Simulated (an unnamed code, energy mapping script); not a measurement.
# GdSe: J from the energies of magnetic orders, part 2 of 2

Wanted: the magnetic order of GdSe, its couplings and an estimate of its ordering temperature, by PBE+U (6 eV).

PBE with U = 6 eV on Gd f, ortho-atomic projectors; plane waves, U on orthogonalised atomic orbitals unless named otherwise, collinear spin, no spin–orbit coupling.

So far. Step 4 (Run 1 (parallel; cell A, 4 atoms)): The run ends ferromagnetic.

## 5. Compensated +− start in cell A (4 atoms)

This order reverses 6 of the 12 neighbours at 4.08 Å and 6 of the 6 neighbours at 5.77 Å, counted for an average magnetic atom.

The input, input.yaml:

```yaml
crystal:
  lattice:
    - [0.0, -2.8855, -2.8855]
    - [-2.8855, 0.0, -2.8855]
    - [2.8855, 2.8855, -5.771]
  atoms:
    - { symbol: Gd, position: [0.5, 0.5, 0.5], spin: 7.0 }
    - { symbol: Gd, position: [0.0, 0.0, 0.0], spin: -7.0 }
    - { symbol: Se, position: [0.75, 0.75, 0.75] }
    - { symbol: Se, position: [0.25, 0.25, 0.25] }
magnetization:
  spin_polarized: true
kpoints:
  mp_grid: { grid: [8, 8, 8] }
hamiltonian:
  xc: pbe
  hubbard:
    sites:
      - { species: Gd, l: f, u_eff: 6.0 }
      - { site: 0, l: f, u_eff: 6.0, starting_ns: [{ spin: up, occupation_matrix: gd1_major }, { spin: down, occupation_matrix: gd1_minor }] }
      - { site: 1, l: f, u_eff: 6.0, starting_ns: [{ spin: up, occupation_matrix: gd1_minor }, { spin: down, occupation_matrix: gd1_major }] }
    projectors: ortho-atomic
    occupation_matrices:
      gd1_major:
        matrix:
          - [0.999, 0.0, 0.0, 0.0, 0.0, 0.0, 0.0]
          - [0.0, 0.999, 0.0, 0.0, 0.0, 0.0, 0.0]
          - [0.0, 0.0, 0.999, 0.0, 0.0, 0.0, 0.0]
          - [0.0, 0.0, 0.0, 0.999, 0.0, 0.0, 0.0]
          - [0.0, 0.0, 0.0, 0.0, 0.999, 0.0, 0.0]
          - [0.0, 0.0, 0.0, 0.0, 0.0, 0.999, 0.0]
          - [0.0, 0.0, 0.0, 0.0, 0.0, 0.0, 0.999]
      gd1_minor:
        matrix:
          - [0.008, 0.0, 0.0, 0.0, 0.0, 0.0, 0.0]
          - [0.0, 0.005, 0.0, 0.0, 0.0, -0.002, 0.0]
          - [0.0, 0.0, 0.005, 0.0, 0.0, 0.0, 0.002]
          - [0.0, 0.0, 0.0, 0.003, 0.0, 0.0, 0.0]
          - [0.0, 0.0, 0.0, 0.0, 0.002, 0.0, 0.0]
          - [0.0, -0.002, 0.0, 0.0, 0.0, 0.006, 0.0]
          - [0.0, 0.0, 0.002, 0.0, 0.0, 0.0, 0.006]
scf:
  occupations: { method: fermi_dirac, width: 0.05 }
output:
  eigenvalues: true
  write_density: true
  write_potential: true
  elf: true
  volumetric_format: npy
```

Launch:

```
$ dft run input.yaml --threads 4 --pin off --max-ram 8192MiB --backend cpu --events-out ev --progress --plain --runs-dir out
```

Numbers of over 12 decimals in the logs are rounded to 6 here.

What it wrote:

```text
[...]
Crystal: 4 atoms, lattice volume = 96.100 Å³
Basis set: ecut = 420 eV, 1901 PW (Γ)
Bands: 50, of which v1, the nominal top of the filled ones, is band 34 counted from 1 (33 counted from 0)
Symmetry: 4 space group operations
k-points: 150 of 512
[...]
Starting moments: Σ|m| = 14 μB on 2 of 4 sites
[...]
SCF iter   1: F=—  HF=-29611.333645 eV  |F-HF|=—  |Δ(HF+E_count)|=         —  Δρ=4.40e-2 (↑4.40e-2 ↓4.40e-2)  dr2=6.67e0  dr2_m=7.99e-1  M=0.000 μB ∫|m|=14.533 μB  β_m=1.00  ethr=3.10e-3  ⟨swp⟩=5.9  Hψ=25049  notcnv=0  defer=29
[...]
SCF iter  12: F=-29609.331007 eV  HF=-29609.331007 eV  |F-HF|=7.98e-9  |Δ(HF+E_count)|=   1.11e-7  Δρ=3.59e-6 (↑3.59e-6 ↓3.59e-6)  dr2=7.41e-8  dr2_m=5.98e-10  M=0.000 μB ∫|m|=14.784 μB  ethr=1.47e-10  ⟨swp⟩=9.3  Hψ=31504  notcnv=0
SCF 1 converged in 12 iterations: F = -29609.331007 eV  dr2 = 7.41e-8
[...]
SCF converged after 12 iterations
Magnetization: 0.0000 μB (34.0000 up, 34.0000 down)
Absolute magnetization: 14.7860 μB (∫|ρ↑−ρ↓|, with the PAW one-centre terms)
[...]
Per-site moments (μB) at R_I (Å): [(7.117570, 1.190269), (-7.117570, 1.19026875), (-2.1375456810468756e-16, 1.190269), (1.7250721625113502e-16, 1.19026875)]
Free energy (F): -29609.331007 eV
[...]
Internal energy: -29609.315053 eV  (E = F + TS)
E sigma→0 (E₀):  -29609.323030 eV
Entropy (-TS):   -0.015953 eV (-3.988 meV/atom)
Fermi energy:    14.515001 eV
[...]
--- Specified on-site occupations, and those of the state reported ---
  electrons in the specified blocks: 14.0560 specified, 14.0705 found
[...]
--- Band table (eV; the first three rows and the last of 300) ---
  k-point 0 ↑: bands = [... 30 lower, 11.6495, 11.6574, 11.6574, 14.3178, 14.3178, 14.3262, 15.2209, 15.2209, ... 12 higher]
  k-point 1 ↑: bands = [... 30 lower, 11.3715, 11.5199, 11.5199, 14.3698, 14.3897, 14.3897, 15.4049, 15.4049, ... 12 higher]
  k-point 2 ↑: bands = [... 30 lower, 10.7440, 11.1905, 11.1905, 14.4195, 14.5744, 14.5744, 15.6137, 15.8676, ... 12 higher]
  k-point 149 ↓: bands = [... 30 lower, 9.7990, 10.1379, 10.2847, 13.8312, 14.5445, 16.5052, 16.5631, 16.6213, ... 12 higher]
Occupation matrices written to <dir>
```

Run time: 14 s. Hardware: 4 threads of Arm Neoverse V2, shared host; peak memory 1.3 GiB; 53 s of CPU time.

Spin moment in the sphere by atom:

| atom | spin moment in the sphere (μB) |
| --- | --- |
| Gd1 | 7.12 |
| Gd2 | -7.12 |
| Se3 | 0.00 |
| Se4 | 0.00 |

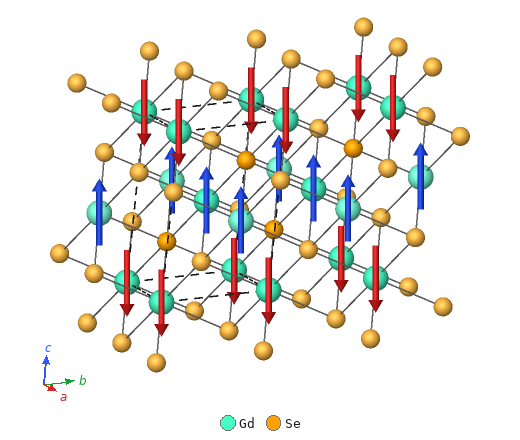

Spin moment in the sphere as arrows, the longest 7.12 μB. Up and down stand for the sign. Arrows give size and sign along the axis of quantisation, drawn up and down the page. The two directions have two colours. 1×2×1 cells are drawn. Some periodic images of atoms are drawn too.

The run ends antiferromagnetic, 23.07 meV a magnetic atom below the parallel order of its cell (energies taken at zero occupation width, not the printed F).

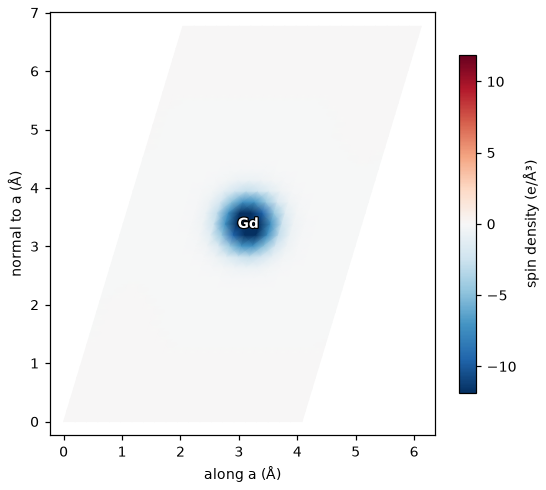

Spin density in the ac plane at fractional y = 0.000, with atoms of Gd within 0.2 Å of it. The map starts off the cell's origin, so that atoms lie inside it.

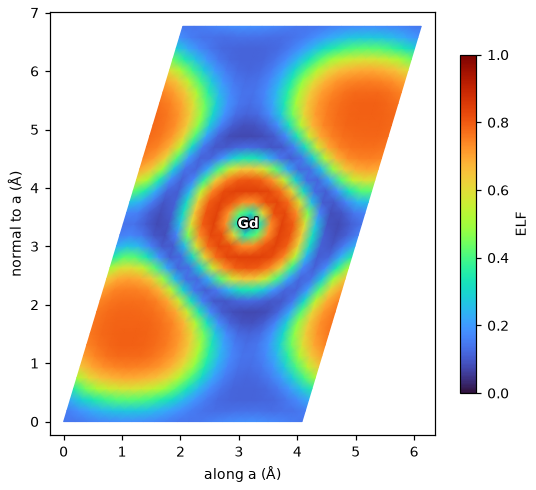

ELF in the ac plane at fractional y = 0.000, with atoms of Gd within 0.2 Å of it. It is the smooth field of the valence electrons, not physical close to the nuclei. The map starts off the cell's origin, so that atoms lie inside it.

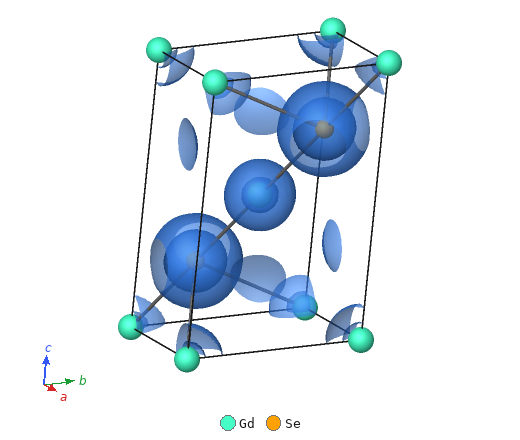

Surface of ELF = 0.76. Bonds to atoms that aren't drawn are left out.

## 6. Run 3 (parallel; cell B, 4 atoms)

The parallel order again, as the reference for this cell.

This run holds the same structure in another cell (c 7.068 → 5.771 Å, α 73.2 → 90.0°, β 73.2 → 90.0°, γ 60.0 → 90.0°).

input.yaml, as its differences from that of step 5:

```diff
@@ -3,9 +3,9 @@
     - [0.0, -2.8855, -2.8855]
-    - [-2.8855, 0.0, -2.8855]
-    - [2.8855, 2.8855, -5.771]
+    - [0.0, 2.8855, -2.8855]
+    - [5.771, 0.0, 0.0]
   atoms:
     - { symbol: Gd, position: [0.5, 0.5, 0.5], spin: 7.0 }
-    - { symbol: Gd, position: [0.0, 0.0, 0.0], spin: -7.0 }
-    - { symbol: Se, position: [0.75, 0.75, 0.75] }
-    - { symbol: Se, position: [0.25, 0.25, 0.25] }
+    - { symbol: Gd, position: [0.0, 0.0, 0.0], spin: 7.0 }
+    - { symbol: Se, position: [0.5, 0.5, 0.0] }
+    - { symbol: Se, position: [0.0, 0.0, 0.5] }
 magnetization:
@@ -13,3 +13,3 @@
 kpoints:
-  mp_grid: { grid: [8, 8, 8] }
+  mp_grid: { grid: [7, 7, 5] }
 hamiltonian:
@@ -20,3 +20,3 @@
       - { site: 0, l: f, u_eff: 6.0, starting_ns: [{ spin: up, occupation_matrix: gd1_major }, { spin: down, occupation_matrix: gd1_minor }] }
-      - { site: 1, l: f, u_eff: 6.0, starting_ns: [{ spin: up, occupation_matrix: gd1_minor }, { spin: down, occupation_matrix: gd1_major }] }
+      - { site: 1, l: f, u_eff: 6.0, starting_ns: [{ spin: up, occupation_matrix: gd1_major }, { spin: down, occupation_matrix: gd1_minor }] }
     projectors: ortho-atomic
@@ -45,5 +45 @@
   eigenvalues: true
-  write_density: true
-  write_potential: true
-  elf: true
-  volumetric_format: npy
```

What it wrote:

```text
[...]
Crystal: 4 atoms, lattice volume = 96.100 Å³
Basis set: ecut = 420 eV, 1875 PW (Γ)
Bands: 50, of which v1, the nominal top of the filled ones, is band 34 counted from 1 (33 counted from 0)
Symmetry: 16 space group operations
k-points: 48 of 245
[...]
Starting moments: Σ|m| = 14 μB on 2 of 4 sites
[...]
k-point 1 ↑: bands = [... 30 lower, 5.4426, 5.4502, 5.4502, 5.4504, 9.0805, 10.6613, 10.9404, 10.9404, ... 12 higher]
  k-point 2 ↑: bands = [... 30 lower, 5.4285, 5.4380, 5.4392, 5.4392, 8.8328, 9.3473, 10.9770, 10.9770, ... 12 higher]
  k-point 47 ↓: bands = [... 30 lower, 16.6159, 16.6259, 16.6293, 16.6387, 16.6404, 16.6410, 16.7306, 16.7331, ... 12 higher]
Occupation matrices written to <dir>
[key lines of the parts left out:]
SCF converged after 12 iterations
Magnetization: 14.4517 μB (41.2258 up, 26.7742 down)
Free energy (F): -29609.273797 eV
Fermi energy:    14.615638 eV
```

Elapsed: 8.9 s, on 4 threads; peak memory 0.69 GiB; 32 s of CPU time.

The run ends ferromagnetic. For each magnetic atom its energy differs from the parallel run of the first cell by 5.73 meV, an error that one common reference would have brought in.

## 7. Compensated +− start in cell B (4 atoms)

This order reverses 8 of the 12 neighbours at 4.08 Å and 0 of the 6 neighbours at 5.77 Å, counted for an average magnetic atom.

input.yaml, as its differences from that of step 6:

```diff
@@ -7,3 +7,3 @@
     - { symbol: Gd, position: [0.5, 0.5, 0.5], spin: 7.0 }
-    - { symbol: Gd, position: [0.0, 0.0, 0.0], spin: 7.0 }
+    - { symbol: Gd, position: [0.0, 0.0, 0.0], spin: -7.0 }
     - { symbol: Se, position: [0.5, 0.5, 0.0] }
@@ -20,3 +20,3 @@
       - { site: 0, l: f, u_eff: 6.0, starting_ns: [{ spin: up, occupation_matrix: gd1_major }, { spin: down, occupation_matrix: gd1_minor }] }
-      - { site: 1, l: f, u_eff: 6.0, starting_ns: [{ spin: up, occupation_matrix: gd1_major }, { spin: down, occupation_matrix: gd1_minor }] }
+      - { site: 1, l: f, u_eff: 6.0, starting_ns: [{ spin: up, occupation_matrix: gd1_minor }, { spin: down, occupation_matrix: gd1_major }] }
     projectors: ortho-atomic
```

What it wrote:

```text
[...]
Crystal: 4 atoms, lattice volume = 96.100 Å³
Basis set: ecut = 420 eV, 1875 PW (Γ)
Bands: 50, of which v1, the nominal top of the filled ones, is band 34 counted from 1 (33 counted from 0)
Symmetry: 8 space group operations
k-points: 48 of 245
[...]
Starting moments: Σ|m| = 14 μB on 2 of 4 sites
[...]
k-point 1 ↑: bands = [... 30 lower, 10.9173, 11.4503, 11.4503, 12.4530, 14.1496, 14.8407, 14.8407, 15.1859, ... 12 higher]
  k-point 2 ↑: bands = [... 30 lower, 10.9353, 11.1537, 11.1537, 12.7717, 13.6216, 15.3303, 15.6786, 15.8505, ... 12 higher]
  k-point 47 ↓: bands = [... 30 lower, 9.7977, 9.9996, 10.0615, 14.5603, 14.6021, 16.2128, 16.2701, 16.5615, ... 12 higher]
Occupation matrices written to <dir>
[key lines of the parts left out:]
SCF converged after 12 iterations
Magnetization: 0.0000 μB (34.0000 up, 34.0000 down)
Free energy (F): -29609.283000 eV
Fermi energy:    14.594434 eV
```

Wall time 5.2 s (4 threads); peak memory 0.68 GiB; 18 s of CPU time.

The run ends antiferromagnetic, 5.28 meV a magnetic atom below the parallel order of its cell (energies taken at zero occupation width, not the printed F).

## 8. Mapping onto a Heisenberg model

Each energy difference is a sum of couplings weighted by the pairs that the order reverses. A few near shells are fitted to the differences by least squares. Energies are those extrapolated to zero occupation width, not the free energies F.

The orders that converged (zero: parallel moments in the same cell):

| order | atoms | energy (meV a magnetic atom) | moments (μB) | moments kept as typed | opposed neighbours at 4.08, 5.77 Å |
| --- | --- | --- | --- | --- | --- |
| parallel in cell A | 4 | 0.00 | 7.08 | yes | 0, 0 |
| compensated +− in cell A | 4 | -23.07 | 7.12 | yes | 6, 6 |
| parallel in cell B | 4 | 0.00 | 7.08 | yes | 0, 0 |
| compensated +− in cell B | 4 | -5.28 | 7.07 | yes | 8, 0 |

Couplings from the energies, with E = −Σ J e·e over ordered pairs:

| pair | distance (Å) | neighbours | J (meV) |
| --- | --- | --- | --- |
| Gd–Gd | 4.08 | 12 | -0.330 |
| Gd–Gd | 5.77 | 6 | -1.59 |

These orders cannot tell some unfitted shells from fitted ones: the value at 4.08 Å holds J(4.08) + 2 J(7.07); other unfitted shells add to the values wholly or in part. No temperature is drawn.

Limits of this fit: the parallel runs differ by 5.7 meV between cells, so mesh or basis is not converged.

## 9. Summary of results

```json
{
 "lowest order tried": "compensated +− in cell A",
 "largest fitted value (a combination of shells), Gd–Gd at 5.77 Å": "-1.59 meV"
}
```

In words: Of the orders tried, GdSe prefers the order “compensated +− in cell A” under PBE+U (6 eV), with 6 of 12 neighbours at 4.08 Å and 6 of 6 neighbours at 5.77 Å opposed. Orders that were not tried, spirals among them, may lie lower. The largest fitted coupling is the Gd–Gd pair at 5.77 Å, antiferromagnetic at -1.6 meV, across a ligand at about 180°. The orders also reverse pairs at 7.07 Å, which are not fitted, so the fitted values hold their part too. No fitted order reverses the pairs at 8.16 Å, so their coupling is unknown and is set to zero in the model. 2 energy differences fix 2 couplings with none to spare, so the fit tests nothing. In the fitted orders moments change by up to 0.52 % against the parallel run of the same cell, so their size stays put. Every order is gapless on its mesh at this level. In a metal exchange reaches farther, and a short model of fixed moments is less apt; where the compound is in fact an insulator, these couplings come from a wrongly metallic state. With a near shell that the orders cannot separate, no temperature is given. The fit is in doubt: the parallel runs differ by 5.7 meV between cells, so mesh or basis is not converged. The couplings are then rough, the small ones most of all.

[Logs and program files are shortened in this print: banners, set-up blocks, solver, clock and traceback lines can be left out without a mark of their own.]

[Logs are printed without paths, hosts, clocks, repeated set-up lines and the standing remarks that a program may print on its own settings, such as how far it seeks lower states.]

[Hosts, paths, dates, database ids (printed as entryN), source tags and the programs' standing remarks are cut or masked in the printed files.]

[Where a cell is said to come from a database of computed structures, the database is the Materials Project.]
